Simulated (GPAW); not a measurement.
# Energy-loss spectra of TiO2 (model structure) at finite momentum

What would EELS show for TiO2 (model structure) at finite q? The cell was made here by substitution or stacking, whether or not such a phase is known. The cell given below was relaxed beforehand with the unnamed code.

Calculated with GPAW 26.7.0; DFT, PBE, plane-wave PAW (GPAW data sets), scalar-relativistic, RPA, finite momentum transfer.

### Step 1. The structure

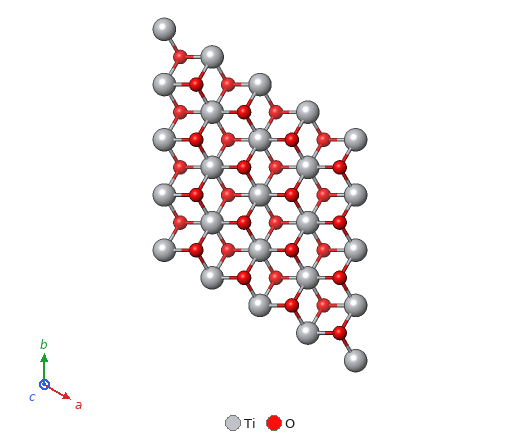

The starting structure, seen from above (titanium light grey, oxygen red). 4×4×1 cells are drawn. Some periodic images of atoms are drawn too.

The cell holds 3 atoms: 1 Ti and 2 O. Its edges and angles: a = 2.989 Å, b = 2.989 Å, c = 18.848 Å, α = 90.0°, β = 90.0°, γ = 120.0°. All S replaced by O in a single layer of TiS2. Vacuum lies along c.

### Step 2. Ground state

The self-consistent density comes first; it also tells whether there is a gap, which decides the occupations and the need for a Drude term.

This step: DFT, PBE, plane-wave PAW (GPAW data sets), scalar-relativistic, ground state (GPAW 26.7.0).

File gs.py:

```python
from ase import Atoms
from ase.dft.bandgap import bandgap
from gpaw import GPAW, PW, FermiDirac

atoms = Atoms(['Ti', 'O', 'O'],
              cell=[[2.98919468, 0.00000000, 0.00000000],
                    [-1.49459734, 2.58871853, 0.00000000],
                    [0.00000000, 0.00000000, 18.84750000]],
              scaled_positions=[[1.00000000, 1.00000000, 0.50000000],
                                [0.33333333, 0.66666667, 0.44879672],
                                [0.66666667, 0.33333333, 0.55120328]],
              pbc=[True, True, False])
atoms.calc = GPAW(mode=PW(500), xc='PBE', kpts={'size': (9, 9, 1), 'gamma': True},
                  occupations=FermiDirac(0.05), maxiter=150, txt='gs.txt')
print('energy (eV)', atoms.get_potential_energy())
print('Fermi level (eV)', atoms.calc.get_fermi_level())
print('valence electrons', atoms.calc.get_number_of_electrons())
print('gap (eV)', bandgap(atoms.calc, output=None)[0])
print('direct gap (eV)', bandgap(atoms.calc, direct=True, output=None)[0])
atoms.calc.write('gs.gpw')
```

On the command line:

```console
$ OMP_NUM_THREADS=1 python gs.py
```

Numbers of over 12 decimals in the logs are rounded to 6 here.

Log:

```text
__  _  _
 | _ |_)|_||  |
 |__||  | ||/\| - 26.7.0

Versions:
  Python: 3.12.14
  ASE:    3.29.0
  Numpy:  2.5.5
  Scipy:  1.18.1
  Libxc:  7.0.0

Input parameters:
  mode=PW(ecut=500.0),
  kpts=MonkhorstPack(size=(9, 9, 1), gamma=True),
  maxiter=150,
  occupations=Occupations(name='fermi-dirac', width=0.05, fixmagmom=False),
  xc=XC(name='PBE')

Diagonalizing LCAO Hamiltonian
Converting LCAO to pw mode

           OTi
[...]
|         17 |         1.921 |     0.000 |
|         18 |         2.410 |     0.000 |

Gap: 2.764 eV
Transition (v -> c):
  (s=0, k=4, n=11, [0.33, -0.11, 0.00]) -> (s=0, k=0, n=12, [0.00, 0.00, 0.00])
Direct/indirect transitions are different
Direct gap: 2.908 eV
Transition at: (s=0, k=0, n=11, [0.00, 0.00, 0.00])
vacuum-level: 2.845  # V

--- standard output ---
energy (eV) -24.907828
Fermi level (eV) -4.381366
valence electrons 24.0
gap (eV) 2.763621
direct gap (eV) 2.907639
[key lines of the parts left out:]
Converged in 14 steps
Free energy:     -24.907828
dipole moment: (-4.814138, -8.338332, 0.000005)  # |e|*Ang
```

Wall time 18 s (1 thread of Arm Neoverse V1, shared host); peak memory 0.18 GiB.

Numbers from this step:

- energy: -24.91 eV
- Fermi energy: -4.381 eV
- gap on the k-mesh: 2.764 eV
- direct gap on the mesh: 2.908 eV
- electrons: 24

There is a gap, 2.76 eV on this mesh (points off the mesh can give less).

### Step 3. Bands for the response

At the fixed density, many empty bands are solved on the mesh of the response, since the spectrum sums over them.

This step: DFT, PBE, plane-wave PAW (GPAW data sets), scalar-relativistic, bands at fixed density (GPAW 26.7.0).

File nscf.py:

```python
from ase.dft.bandgap import bandgap
from gpaw import GPAW, FermiDirac

calc = GPAW('gs.gpw').fixed_density(kpts={'size': (24, 24, 1), 'gamma': True}, nbands=37, convergence={'bands': 31},
                                    occupations=FermiDirac(0.001), txt='nscf.txt')
print('gap (eV)', bandgap(calc, output=None)[0])
print('direct gap (eV)', bandgap(calc, direct=True, output=None)[0])
calc.write('full.gpw', mode='all')
```

On the command line:

```console
$ OMP_NUM_THREADS=1 python nscf.py
```

Log:

```text
Diagonalizing LCAO Hamiltonian
Converting LCAO to pw mode
convergence criteria:
- Maximum integral of absolute [eigenst]ate change: 4e-08 eV^2 / valence electron
maximum number of iterations: 150

SCF iterations
|iter     |      energy | eigst |  dens |
|iter:   1||             | +2.87 |       |
|iter:   2||             | +1.47 |       |
|iter:   3||             | +0.20 |       |
[...]
|iter:  10||             | -6.43 |       |
|iter:  11||             | -7.29 |       |
|iter:  12||             | -7.86c|       |
SCF steps: 12
  __  _  _
 | _ |_)|_||  |
 |__||  | ||/\| - 26.7.0

Versions:
  Python: 3.12.14
  ASE:    3.29.0
  Numpy:  2.5.5
  Scipy:  1.18.1
  Libxc:  7.0.0

Input parameters:
  mode=PW(ecut=500.0),
  convergence={'bands': 31},
  gpts=array([16, 16, 98]),
  kpts=MonkhorstPack(size=(24, 24, 1), gamma=True),
  maxiter=150,
  nbands=37,
  occupations=Occupations(name='fermi-dirac', width=0.001, fixmagmom=False),
  parallel={},
  xc=XC(name='PBE')

--- standard output ---
gap (eV) 2.718179
direct gap (eV) 2.907639
```

Run time: 2.1 min. Hardware: 1 thread; peak memory 0.36 GiB.

This step gave:

| Quantity | Value |
| --- | --- |
| gap on the k-mesh | 2.718 eV |

### Step 4. Loss at finite momentum

The inverse dielectric function at finite momentum is what electrons and inelastic X-rays measure.

This step: DFT, PBE, plane-wave PAW (GPAW data sets), scalar-relativistic, RPA, finite momentum transfer (GPAW 26.7.0).

File eels.py:

```python
import numpy as np
from gpaw.response.df import DielectricFunction

df = DielectricFunction('full.gpw', frequencies={'type': 'nonlinear', 'domega0': 0.03, 'omega2': 8},
                        ecut=50,
                        eta=0.05,
                        nbands=31,
                        truncation='2D',
                        txt='df.txt')
for i, q_c in enumerate([[0.0000000000, 0.0416666667, 0.0000000000], [0.0000000000, 0.0833333333, 0.0000000000], [0.0000000000, 0.2083333333, 0.0000000000], [0.0000000000, 0.3333333333, 0.0000000000], [0.0000000000, 0.5000000000, 0.0000000000]]):
    df.get_eels_spectrum(xc='RPA', q_c=np.array(q_c), filename=f'eels_{i}.csv')
```

On the command line:

```console
$ OMP_NUM_THREADS=1 python eels.py
```

Log:

```text
Using integrator: PointIntegrator
NonLinearFrequencyDescriptor(from 0.000 to 78.754 eV, 518 points)
Nonperiodic BCs:  [False False  True]
Using integrator: PointIntegrator
NonLinearFrequencyDescriptor(from 0.000 to 78.754 eV, 518 points)
Nonperiodic BCs:  [False False  True]

Calculating chi0 body with:
    Ground state adapter containing:
    Number of spins: 1
    Number of kpoints: 576
    Number of irreducible kpoints: 61
    Number of completely occupied states: 12
    Number of partially occupied states: 12

    Linear response parametrization:
    q_c: [0.0, 0.0416666667, 0.0]
    Number of frequency points: 518
    Planewave cutoff: 50.0
    Number of bands: 31
    Number of planewaves: 117
    Broadening (eta): 0.05

Integrating chi0 body.

Symmetries of q_c:
    Direct symmetries (Uq -> q): 2
    Indirect symmetries (TUq -> q): 0
In total 2 allowed symmetries.

300 groups of equivalent kpoints. 47.916667% reduction.

Integral kind: spectral function
```

Wall time 3.5 min (1 thread); peak memory 0.58 GiB.

This step gave:

| Quantity | Value |
| --- | --- |
| centre of weight of the strongest loss peak in the window | 9.049 eV |

The loss function −Im 1/ε(q,E) has structure finer than the step of the table below, so its rows give means over 0.5 eV, whole bins alone (the curve runs from 0 to 11.6 eV). Peaks (eV: height): q = 0.10 Å⁻¹ 7.61: 1.12, 8.39: 2.30, 8.96: 2.37, 9.89: 2.14; q = 0.20 Å⁻¹ 9.42: 1.18, 10.45: 2.28; q = 0.51 Å⁻¹ 10.88: 0.921; q = 0.81 Å⁻¹ 11.10: 0.511; q = 1.21 Å⁻¹ 5.61: 0.0500, 8.89: 0.0997, 11.40: 0.188.

The momentum lies along (0.00, 1.00, 0.00); shown as far as the bands summed reach, 12 eV; for a sheet the height is as the program scales it. Table of loss function −Im 1/ε(q,E) by energy loss; means over each step:

```
energy loss (eV)  q = 0.10 Å⁻¹  q = 0.20 Å⁻¹  q = 0.51 Å⁻¹  q = 0.81 Å⁻¹  q = 1.21 Å⁻¹
             0.5        6.2e-4        3.0e-4        1.2e-4        7.4e-5        4.8e-5
             1.0       0.00132        6.4e-4        2.4e-4        1.5e-4        1.0e-4
             1.5       0.00222       0.00106        3.9e-4        2.5e-4        1.6e-4
             2.0       0.00364       0.00168        6.0e-4        3.9e-4        2.4e-4
             2.5       0.00733       0.00308       0.00108        7.0e-4        3.9e-4
             3.0        0.0688        0.0252       0.00668       0.00527       0.00182
             3.5         0.175        0.0734        0.0209        0.0114       0.00867
             4.0         0.188        0.0800        0.0309        0.0194       0.00866
             4.5         0.336         0.122        0.0275        0.0149       0.00901
             5.0         0.400         0.176        0.0571        0.0304        0.0267
             5.5         0.358         0.161        0.0599        0.0477        0.0471
             6.0         0.283         0.119        0.0506        0.0431        0.0423
             6.5         0.429         0.165        0.0476        0.0333        0.0225
             7.0         0.490         0.183        0.0637        0.0377        0.0220
             7.5         0.884         0.275        0.0862        0.0522        0.0264
             8.0         0.925         0.289         0.103        0.0533        0.0273
             8.5          1.99         0.535         0.108        0.0628        0.0449
             9.0          2.02         0.837         0.179         0.107        0.0818
             9.5          1.21         0.994         0.236         0.122        0.0620
            10.0          1.73          1.18         0.272         0.146        0.0606
            10.5         0.709          1.99         0.512         0.231         0.101
            11.0         0.260         0.708         0.805         0.416         0.165
```

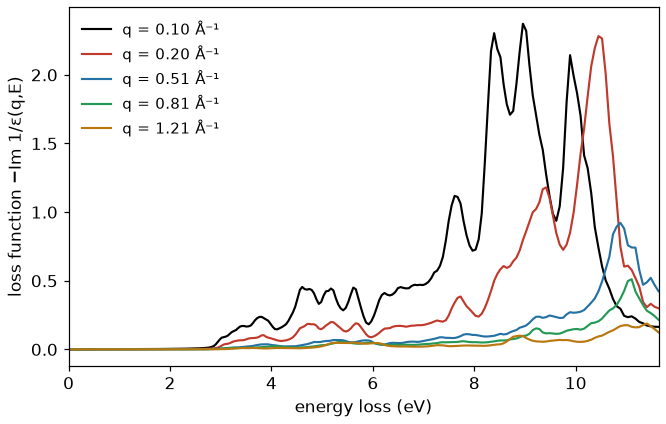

Loss function −Im 1/ε(q,E), plotted against energy loss.

### Step 5. Outcome

* centre of weight of the strongest loss peak in the window (loss at finite momentum, q = 0.10 per Å): 9.05 eV

In words: At q = 0.10 Å⁻¹ the loss function has distinct maxima near 7.6 eV, 8.4 eV, 9.0 eV and 9.9 eV. Heights and fine structure depend on the k-mesh and the broadening typed. The window ends at 12 eV, and stronger loss can lie above it. Excitons are missing, and the PBE gap sets the onset of loss too low as a rule.

[Machine, clock and banner lines and Python warnings are left out of the logs.]

[Logs are printed without paths, hosts, clocks, repeated set-up lines and the standing remarks that a program may print on its own settings, such as how far it seeks lower states.]

[Hosts, paths, dates, database ids (printed as entryN), source tags and the programs' standing remarks are cut or masked in the printed files.]
